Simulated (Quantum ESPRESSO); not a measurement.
# GdB6: parallel and opposed starts, part 2 of 3

Aim: find out which collinear order of GdB6 costs least.

Quantum ESPRESSO 7.5; PBE with U = 6 eV on Gd f (atomic projectors); plane waves with SSSP 1.3 efficiency PBE potentials, no spin-orbit coupling.

So far, largest spin moment in the atom's sphere (μB): step 2 (start 1: ferro +) 7.04.

## Step 3: Run 2, typed as antiferro q=(0,1/2,1/2) +−

The cell is doubled to 14 atoms to hold this order. The wavevector q is in fractions of the reciprocal vectors of the crystal's primitive cell, as the cells of these inputs are built from it; moments change sign between cells as cos(2π q·R).

pw.in

```
&CONTROL
  calculation = 'scf'
  prefix = 'pwscf'
  outdir = './tmp'
  pseudo_dir = './pseudo'
  disk_io = 'nowf'
/
&SYSTEM
  ibrav = 0
  celldm(1) = 8
  nat = 14
  ntyp = 3
  ecutwfc = 50
  ecutrho = 400
  nbnd = 51
  occupations = 'smearing'
  smearing = 'fd'
  degauss = 0.00367493
  nspin = 2
  starting_magnetization(1) = 0.3889
  starting_magnetization(2) = -0.3889
  starting_magnetization(3) = 0
/
&ELECTRONS
  conv_thr = 2.8d-08
  electron_maxstep = 150
  mixing_beta = 0.3
/
ATOMIC_SPECIES
Gd1   157.2500 Gd.paw.z_18.atompaw.wentzcovitch.v1.2.upf
Gd2   157.2500 Gd.paw.z_18.atompaw.wentzcovitch.v1.2.upf
B      10.8100 b_pbe_v1.4.uspp.F.UPF
CELL_PARAMETERS alat
   0.9713192280576    0.0000000000000    0.0000000000000
   0.0000000000000    1.9426384561153    0.0000000000000
   0.0000000000000    0.9713192280576    0.9713192280576
ATOMIC_POSITIONS crystal
Gd1     0.0000000000    0.0000000000    0.0000000000
Gd2     0.0000000000    0.5000000000    0.0000000000
B       0.2070000000    0.0000000000    0.5000000000
B       0.2070000000    0.5000000000    0.5000000000
B       0.5000000000    0.8535000000    0.5000000000
B       0.5000000000    0.3535000000    0.5000000000
B       0.7930000000    0.0000000000    0.5000000000
B       0.7930000000    0.5000000000    0.5000000000
B       0.5000000000    0.1465000000    0.5000000000
B       0.5000000000    0.6465000000    0.5000000000
B       0.5000000000    0.1465000000    0.2070000000
B       0.5000000000    0.6465000000    0.2070000000
B       0.5000000000    0.8535000000    0.7930000000
B       0.5000000000    0.3535000000    0.7930000000
K_POINTS automatic
8 4 8 0 0 0
HUBBARD {atomic}
U Gd1-4f 6.0000
U Gd2-4f 6.0000
```

Run with:

```bash
OMP_NUM_THREADS=1 mpirun -n 4 pw.x -nk 4 -in pw.in > pw.out
```

Log:

```text
[banner, memory and clock lines left out]
Program PWSCF v.7.5 starts

     file Gd.paw.z_18.atompaw.wentzcovitch.v1.2.upf: wavefunction(s)  6S 0P 5D 0D 4F 0F renormalized
     file Gd.paw.z_18.atompaw.wentzcovitch.v1.2.upf: wavefunction(s)  6S 0P 5D 0D 4F 0F renormalized
     Message from routine setup:
     using ibrav=0 with symmetry is DISCOURAGED, use correct ibrav instead

     bravais-lattice index     =            0
     lattice parameter (alat)  =       8.0000  a.u.
     unit-cell volume          =     938.3955 (a.u.)^3
     number of atoms/cell      =           14
     number of atomic types    =            3
     number of electrons       =        72.00
     number of Kohn-Sham states=           51
     kinetic-energy cutoff     =      50.0000  Ry
     charge density cutoff     =     400.0000  Ry
     scf convergence threshold =      2.8E-08
     mixing beta               =       0.3000
     number of iterations used =            8  plain     mixing
     Exchange-correlation=  SLA  PW   PBX  PBC
                           (   1   4   3   4   0   0   0)
     Hubbard projectors: atomic
     Hubbard parameters of DFT+U (Dudarev formulation) in eV:
     U(Gd1-4f) =  6.0000
     U(Gd2-4f) =  6.0000

     Internal variables: lda_plus_u =T, lda_plus_u_kind = 0

     Internal variables: orbital_resolved =F, hub_pot_fix =F, apply_U = F

     celldm(1)=   8.000000  celldm(2)=   0.000000  celldm(3)=   0.000000
     celldm(4)=   0.000000  celldm(5)=   0.000000  celldm(6)=   0.000000

     crystal axes: (cart. coord. in units of alat)
               a(1) = (   0.971319   0.000000   0.000000 )
               a(2) = (   0.000000   1.942638   0.000000 )
               a(3) = (   0.000000   0.971319   0.971319 )

     reciprocal axes: (cart. coord. in units 2 pi/alat)
               b(1) = (  1.029528  0.000000  0.000000 )
               b(2) = (  0.000000  0.514764 -0.514764 )
               b(3) = (  0.000000  0.000000  1.029528 )

     PseudoPot. # 1 for Gd read from file:
     Gd.paw.z_18.atompaw.wentzcovitch.v1.2.upf
     Pseudo is Projector augmented-wave + core cor, Zval = 18.0

     PseudoPot. # 2 for Gd read from file:
     Gd.paw.z_18.atompaw.wentzcovitch.v1.2.upf
     Pseudo is Projector augmented-wave + core cor, Zval = 18.0

     PseudoPot. # 3 for B  read from file:
     b_pbe_v1.4.uspp.F.UPF
     Pseudo is Ultrasoft + core correction, Zval =  3.0

     atomic species   valence    mass     pseudopotential
     Gd1              18.00   157.25000     Gd( 1.00)
     Gd2              18.00   157.25000     Gd( 1.00)
     B                 3.00    10.81000     B ( 1.00)

     Starting magnetic structure
     atomic species   magnetization
     Gd1             0.389
     Gd2            -0.389
     B               0.000

     16 Sym. Ops., with inversion, found

   Cartesian axes

     site n.     atom                  positions (alat units)
         1        Gd1    tau(   1) = (   0.0000000   0.0000000   0.0000000  )
         2        Gd2    tau(   2) = (   0.0000000   0.9713192   0.0000000  )
         3        B      tau(   3) = (   0.2010631   0.4856596   0.4856596  )
         4        B      tau(   4) = (   0.2010631   1.4569788   0.4856596  )
         5        B      tau(   5) = (   0.4856596   2.1437015   0.4856596  )
         6        B      tau(   6) = (   0.4856596   1.1723823   0.4856596  )
         7        B      tau(   7) = (   0.7702561   0.4856596   0.4856596  )
         8        B      tau(   8) = (   0.7702561   1.4569788   0.4856596  )
         9        B      tau(   9) = (   0.4856596   0.7702561   0.4856596  )
        10        B      tau(  10) = (   0.4856596   1.7415754   0.4856596  )
        11        B      tau(  11) = (   0.4856596   0.4856596   0.2010631  )
        12        B      tau(  12) = (   0.4856596   1.4569788   0.2010631  )
        13        B      tau(  13) = (   0.4856596   2.4282981   0.7702561  )
        14        B      tau(  14) = (   0.4856596   1.4569788   0.7702561  )

     number of k points=    45  Fermi-Dirac smearing, width (Ry)=  0.0037
                       cart. coord. in units 2pi/alat
        k(    1) = (   0.0000000   0.0000000   0.0000000), wk =   0.0039062
        k(    2) = (   0.0000000   0.0000000   0.1286910), wk =   0.0156250
        k(    3) = (   0.0000000   0.0000000   0.2573819), wk =   0.0156250
        k(    4) = (   0.0000000   0.0000000   0.3860729), wk =   0.0156250
        k(    5) = (   0.0000000   0.0000000  -0.5147638), wk =   0.0039062
        [... 40 further k-points ...]

     Dense  grid:   126673 G-vectors     FFT dimensions: (  50, 100,  72)

     Smooth grid:    44703 G-vectors     FFT dimensions: (  36,  72,  50)

     Generating pointlists ...
     new r_m :   0.2952 (alat units)  2.3616 (a.u.) for type    1
     new r_m :   0.2952 (alat units)  2.3616 (a.u.) for type    2
     new r_m :   0.1659 (alat units)  1.3270 (a.u.) for type    3

     Initial potential from superposition of free atoms

     starting charge      71.9863, renormalised to      72.0000

     STARTING HUBBARD OCCUPATIONS:

     =================== HUBBARD OCCUPATIONS ===================
     ------------------------ ATOM    1 ------------------------
     Tr[ns(  1)] (up, down, total) =   7.00000  0.00000  7.00000
     Atomic magnetic moment for atom   1 =   7.00000
     [... lines left out ...]
     ------------------------ ATOM    2 ------------------------
     Tr[ns(  2)] (up, down, total) =   0.00000  7.00000  7.00000
     Atomic magnetic moment for atom   2 =  -7.00000
     [... lines left out ...]
     Number of occupied Hubbard levels =   14.0000

     Atomic wfc used for Hubbard projectors are NOT orthogonalized

     Starting wfcs are  112 randomized atomic wfcs
     Checking if some PAW data can be deallocated...

     Self-consistent Calculation

     iteration #  1     ecut=    50.00 Ry     beta= 0.30
     Davidson diagonalization with overlap
     ethr =  1.00E-02,  avg # of iterations =  2.3

     =================== HUBBARD OCCUPATIONS ===================
     ------------------------ ATOM    1 ------------------------
     Tr[ns(  1)] (up, down, total) =   7.00491  0.01998  7.02489
     Atomic magnetic moment for atom   1 =   6.98493
     [... lines left out ...]
     ------------------------ ATOM    2 ------------------------
     Tr[ns(  2)] (up, down, total) =   0.01943  7.00412  7.02356
     Atomic magnetic moment for atom   2 =  -6.98469
     [... lines left out ...]
     Number of occupied Hubbard levels =   14.0484

     total energy              =   -1444.67324098 Ry
     estimated scf accuracy    <       3.02029405 Ry

     total magnetization       =     0.00 Bohr mag/cell
     absolute magnetization    =    14.42 Bohr mag/cell

     iteration #  2     ecut=    50.00 Ry     beta= 0.30
     Davidson diagonalization with overlap
     ethr =  4.19E-03,  avg # of iterations =  2.0

     total energy              =   -1444.88471585 Ry
     estimated scf accuracy    <       0.60620140 Ry

     total magnetization       =    -0.01 Bohr mag/cell
     absolute magnetization    =    14.57 Bohr mag/cell

     [... further iterations left out ...]

     iteration # 13     ecut=    50.00 Ry     beta= 0.30
     Davidson diagonalization with overlap
     ethr =  4.26E-10,  avg # of iterations =  5.8

     total energy              =   -1445.10302208 Ry
     estimated scf accuracy    <       0.00000007 Ry

     total magnetization       =     0.00 Bohr mag/cell
     absolute magnetization    =    14.44 Bohr mag/cell

     iteration # 14     ecut=    50.00 Ry     beta= 0.30
     Davidson diagonalization with overlap
     ethr =  9.91E-11,  avg # of iterations =  4.4

     Magnetic moment per site  (integrated on atomic sphere of radius R)
     atom   1 (R=0.295)  charge= 15.4648  magn=  7.0693
     atom   2 (R=0.295)  charge= 15.4649  magn= -7.0693
     atom   3 (R=0.166)  charge=  1.3656  magn= -0.0000
     atom   4 (R=0.166)  charge=  1.3656  magn= -0.0000
     atom   5 (R=0.166)  charge=  1.3651  magn= -0.0000
     atom   6 (R=0.166)  charge=  1.3651  magn=  0.0000
     atom   7 (R=0.166)  charge=  1.3656  magn= -0.0000
     atom   8 (R=0.166)  charge=  1.3656  magn= -0.0000
     atom   9 (R=0.166)  charge=  1.3651  magn= -0.0000
     atom  10 (R=0.166)  charge=  1.3651  magn=  0.0000
     atom  11 (R=0.166)  charge=  1.3652  magn= -0.0000
     atom  12 (R=0.166)  charge=  1.3652  magn= -0.0000
     atom  13 (R=0.166)  charge=  1.3652  magn= -0.0000
     atom  14 (R=0.166)  charge=  1.3652  magn= -0.0000

     End of self-consistent calculation

     =================== HUBBARD OCCUPATIONS ===================
     ------------------------ ATOM    1 ------------------------
     Tr[ns(  1)] (up, down, total) =   7.01083  0.05155  7.06238
     Atomic magnetic moment for atom   1 =   6.95927
     [... lines left out ...]
     ------------------------ ATOM    2 ------------------------
     Tr[ns(  2)] (up, down, total) =   0.05157  7.01082  7.06239
     Atomic magnetic moment for atom   2 =  -6.95926
     [... lines left out ...]
     Number of occupied Hubbard levels =   14.1248

     [... lines left out ...]
     the Fermi energy is    12.7567 ev

!    total energy              =   -1445.10302212 Ry
     estimated scf accuracy    <       0.00000002 Ry
     smearing contrib. (-TS)   =      -0.00072505 Ry
     internal energy E=F+TS    =   -1445.10229708 Ry

     The total energy is F=E-TS. E is the sum of the following terms:
     one-electron contribution =    -171.07749265 Ry
     hartree contribution      =     132.10271901 Ry
     xc contribution           =     -83.69278121 Ry
     ewald contribution        =    -391.44500681 Ry
     Hubbard energy            =       0.01778125 Ry
     one-center paw contrib.   =    -931.00751666 Ry

     total magnetization       =    -0.00 Bohr mag/cell
     absolute magnetization    =    14.44 Bohr mag/cell

     convergence has been achieved in  14 iterations
```

Wall time 9.4 min (4 MPI ranks of Arm Neoverse N1, shared host); peak memory 2.2 GiB; 38 min of CPU time.

Spin moment in the atom's sphere by atom:

| atom | spin moment in the atom's sphere (μB) |
| --- | --- |
| Gd1 | 7.07 |
| Gd2 | -7.07 |
| B3 | 0.00 |
| B4 | 0.00 |
| B5 | 0.00 |
| B6 | 0.00 |
| B7 | 0.00 |
| B8 | 0.00 |
| B9 | 0.00 |
| B10 | 0.00 |
| B11 | 0.00 |
| B12 | 0.00 |
| B13 | 0.00 |
| B14 | 0.00 |

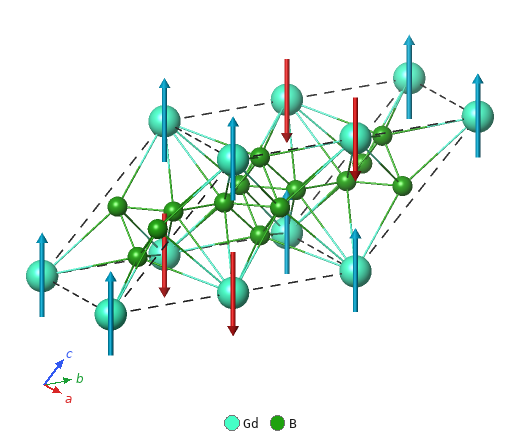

Spin moment in the atom's sphere as arrows, the longest 7.07 μB. Up and down stand for the sign. Arrows give size and sign along the axis of quantisation, drawn up and down the page. The two directions have two colours. Some periodic images of atoms are drawn too.

This step gave:

```yaml
smearing_term_ts: 0.009865 eV
magnetization: 0 μB
absolute_magnetization: 14.44 μB
final_state: antiferromagnetic
```

## Step 4: Run 3, typed as antiferro q=(1/2,1/2,1/2) +−

This order needs a doubled cell of 14 atoms.

pw.in

```
&CONTROL
  calculation = 'scf'
  prefix = 'pwscf'
  outdir = './tmp'
  pseudo_dir = './pseudo'
  disk_io = 'nowf'
/
&SYSTEM
  ibrav = 0
  celldm(1) = 8
  nat = 14
  ntyp = 3
  ecutwfc = 50
  ecutrho = 400
  nbnd = 51
  occupations = 'smearing'
  smearing = 'fd'
  degauss = 0.00367493
  nspin = 2
  starting_magnetization(1) = 0.3889
  starting_magnetization(2) = -0.3889
  starting_magnetization(3) = 0
/
&ELECTRONS
  conv_thr = 2.8d-08
  electron_maxstep = 150
  mixing_beta = 0.3
/
ATOMIC_SPECIES
Gd1   157.2500 Gd.paw.z_18.atompaw.wentzcovitch.v1.2.upf
Gd2   157.2500 Gd.paw.z_18.atompaw.wentzcovitch.v1.2.upf
B      10.8100 b_pbe_v1.4.uspp.F.UPF
CELL_PARAMETERS alat
   1.9426384561153    0.0000000000000    0.0000000000000
   0.9713192280576    0.9713192280576    0.0000000000000
   0.9713192280576    0.0000000000000    0.9713192280576
ATOMIC_POSITIONS crystal
Gd1     0.0000000000    0.0000000000    0.0000000000
Gd2     0.5000000000    0.0000000000    0.0000000000
B       0.6035000000    0.5000000000    0.5000000000
B       0.1035000000    0.5000000000    0.5000000000
B       0.8965000000    0.2070000000    0.5000000000
B       0.3965000000    0.2070000000    0.5000000000
B       0.8965000000    0.5000000000    0.5000000000
B       0.3965000000    0.5000000000    0.5000000000
B       0.6035000000    0.7930000000    0.5000000000
B       0.1035000000    0.7930000000    0.5000000000
B       0.8965000000    0.5000000000    0.2070000000
B       0.3965000000    0.5000000000    0.2070000000
B       0.6035000000    0.5000000000    0.7930000000
B       0.1035000000    0.5000000000    0.7930000000
K_POINTS automatic
4 8 8 0 0 0
HUBBARD {atomic}
U Gd1-4f 6.0000
U Gd2-4f 6.0000
```

Log:

```text
     [... lines left out ...]
Program PWSCF v.7.5 starts
     [... lines left out ...]
     number of atoms/cell      =           14
     [... lines left out ...]
     number of electrons       =        72.00
     number of Kohn-Sham states=           51
     kinetic-energy cutoff     =      50.0000  Ry
     charge density cutoff     =     400.0000  Ry
     scf convergence threshold =      2.8E-08
     [... lines left out ...]
     48 Sym. Ops., with inversion, found
     [... lines left out ...]
     number of k points=    19  Fermi-Dirac smearing, width (Ry)=  0.0037
     [... lines left out ...]
     iteration # 14     ecut=    50.00 Ry     beta= 0.30
     [... lines left out ...]
     Magnetic moment per site  (integrated on atomic sphere of radius R)
     atom   1 (R=0.295)  charge= 15.4640  magn=  7.0677
     atom   2 (R=0.295)  charge= 15.4640  magn= -7.0677
     atom   3 (R=0.166)  charge=  1.3655  magn=  0.0000
     atom   4 (R=0.166)  charge=  1.3655  magn= -0.0000
     atom   5 (R=0.166)  charge=  1.3657  magn= -0.0000
     atom   6 (R=0.166)  charge=  1.3657  magn= -0.0000
     atom   7 (R=0.166)  charge=  1.3655  magn= -0.0000
     atom   8 (R=0.166)  charge=  1.3655  magn=  0.0000
     atom   9 (R=0.166)  charge=  1.3657  magn= -0.0000
     atom  10 (R=0.166)  charge=  1.3657  magn= -0.0000
     atom  11 (R=0.166)  charge=  1.3657  magn= -0.0000
     atom  12 (R=0.166)  charge=  1.3657  magn= -0.0000
     atom  13 (R=0.166)  charge=  1.3657  magn= -0.0000
     atom  14 (R=0.166)  charge=  1.3657  magn= -0.0000
     [... lines left out ...]
     Tr[ns(  1)] (up, down, total) =   7.01084  0.04980  7.06064
     [... lines left out ...]
     Tr[ns(  2)] (up, down, total) =   0.04980  7.01084  7.06063
     [... lines left out ...]
     the Fermi energy is    12.7915 ev
!    total energy              =   -1445.10256168 Ry
     estimated scf accuracy    <          8.1E-09 Ry
     smearing contrib. (-TS)   =      -0.00078163 Ry
     [... lines left out ...]
     total magnetization       =     0.00 Bohr mag/cell
     absolute magnetization    =    14.41 Bohr mag/cell
     convergence has been achieved in  14 iterations
```

Wall time 5.9 min (4 MPI ranks); peak memory 2 GiB.

Spin moment in the atom's sphere by atom:

(Unchanged from step 3.)

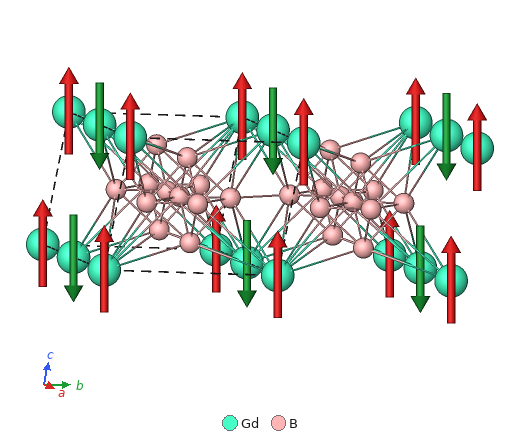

Spin moment in the atom's sphere as arrows, the longest 7.07 μB. Up and down stand for the sign. Arrows give size and sign along the axis of quantisation, drawn up and down the page. The two directions have two colours. Bonds to atoms that aren't drawn are left out. 1×2×1 cells are drawn. Some periodic images of atoms are drawn too.

Read from the output:

```yaml
smearing_term_ts: 0.01063 eV
magnetization: 0 μB
absolute_magnetization: 14.40 μB
final_state: antiferromagnetic
```

(Continued in part 3 of 3.)

[Logs and program files are shortened in this print: banners, set-up blocks, solver, clock and traceback lines can be left out without a mark of their own.]

[Logs are printed without paths, hosts, clocks, repeated set-up lines and the standing remarks that a program may print on its own settings, such as how far it seeks lower states.]

[Hosts, paths, dates, database ids (printed as entryN), source tags and the programs' standing remarks are cut or masked in the printed files.]

[Where a cell is said to come from a database of computed structures, the database is the Materials Project.]
